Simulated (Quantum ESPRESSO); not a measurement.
# CaZn₂Sb₂ seen along its three axes

CaZn₂Sb₂ (space group P3̄m1, No. 164), with a = 4.497 Å and c = 7.441 Å. This is the relaxed structure, by PBE in Quantum ESPRESSO.

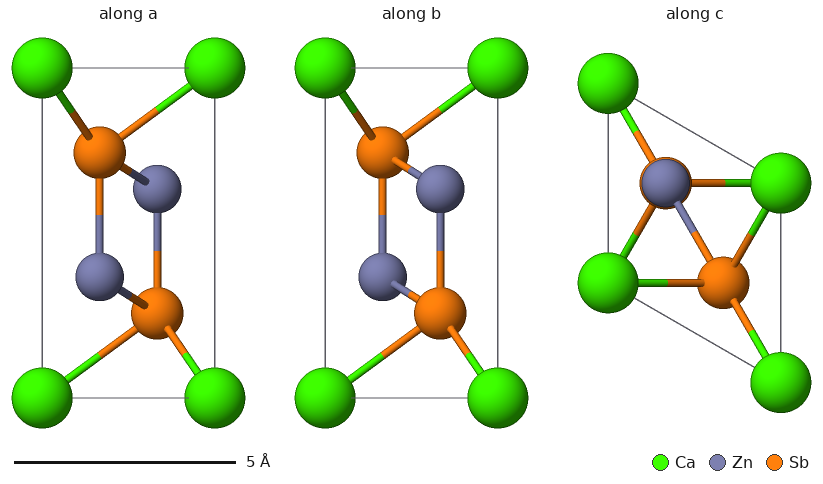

Down c the outline of the cell is a rhombus with angles of 60° and 120°, 4.50 Å on a side. The other two views show the cell's height c = 7.44 Å.

Atoms that lie behind one another merge in such a view: the 12 balls drawn show at 8 places down a, 8 places down b and 6 places down c.

Cost of the run (Quantum ESPRESSO's pw.x, cell relaxation, PBE, CaZn2Sb2, 5 atoms, k-mesh 6×6×4, cutoff 884.4 eV): 14 min of wall time on 4 MPI ranks of Arm Neoverse V1, shared host.

[This study's Quantum ESPRESSO runs used version 7.5.]
